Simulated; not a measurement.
# Single-point calculation of CH$_{2}$B$_{2}$O

CH$_{2}$B$_{2}$O, computed with RKS B3LYP-D4/def2-TZVPP.

The geometry is a minimum found at another level. The geometry comes from this level: PBE0-D4/def2-TZVP.

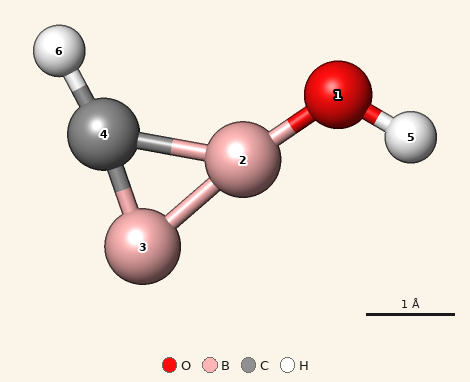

**Figure 1.** The structure as given in the input (ball-and-stick view, seen on its broad side; atoms are numbered from 1 in the order of the input).

**Input file**
```yaml
crystal:
  periodic: [false, false, false]
  atoms:
    - {symbol: O, position_ang: [0.032571, 0.590887, -1.365927]}
    - {symbol: B, position_ang: [-0.008630, -0.232671, -0.322132]}
    - {symbol: B, position_ang: [-0.061349, -1.314702, 0.764437]}
    - {symbol: C, position_ang: [-0.009020, -0.063247, 1.291697]}
    - {symbol: H, position_ang: [0.018198, 0.167947, -2.227994]}
    - {symbol: H, position_ang: [0.028230, 0.851785, 1.859908]}
basis:
  gaussian: {orbitals: def2-TZVPP}
hamiltonian: {xc: {name: B3LYP}, dispersion: d4}
```

Launched with:
```bash
dft run in.yaml --threads 2 --pin off --events-out ev --progress --plain --max-ram 4352MiB
```

**Log**
```
Functional definition: B3LYP
  name "B3LYP"
  cite "Stephens, Devlin, Chabalowski & Frisch, J. Phys. Chem. 98, 11623 (1994) doi:10.1021/j100096a001"
  cite "Becke, Phys. Rev. A 38, 3098 (1988) doi:10.1103/PhysRevA.38.3098"
  cite "Lee, Yang & Parr, Phys. Rev. B 37, 785 (1988) doi:10.1103/PhysRevB.37.785"
  cite "Vosko, Wilk & Nusair, Can. J. Phys. 58, 1200 (1980) doi:10.1139/p80-159"
  parameter a0 = 0.2
  parameter ax = 0.72
  parameter ac = 0.81
  exchange = (1 - a0 - ax)*slater_x + ax*b88_x + a0*exact_x
  correlation = (1 - ac)*vwn_rpa_c + ac*lyp_c
787 factors; their error is unknown
mean field evaluation 1: about -4458.3527 eV, gradient 7.2e1 eV
mean field evaluation 2: about -4437.0526 eV, gradient 1.1e2 eV
mean field evaluation 4: about -4468.8461 eV, gradient 9.3e0 eV
mean field evaluation 8: about -4469.0955 eV, gradient 9.3e-2 eV
mean field evaluation 16: about -4469.0996 eV, gradient 2.3e-5 eV
mean field -4469.09957611 eV, -164.2363801576 hartree, gradient 2.3e-5 eV, S^2 0.000000; 0 other end points of the search recorded, 0 dependent functions left out
reference -4469.09979507 eV, -164.2363882042 hartree; 13, 13 occupied and 139, 139 virtual orbitals, 787 factors
Total energy: -4469.25234611 eV, -164.2419943516 hartree
```

**Summary**

- outcome: converged
- total energy: −4469.2523 eV
- mean-field energy: −4469.0998 eV
- dispersion energy: −0.1526 eV
- SCF solution under orbital rotations: stable
- hardware: 2 threads of Arm Neoverse V1, 23 GiB of memory available, shared host
- wall time: 1.6 s (CPU time 3 s)
- peak memory: 0.22 GiB
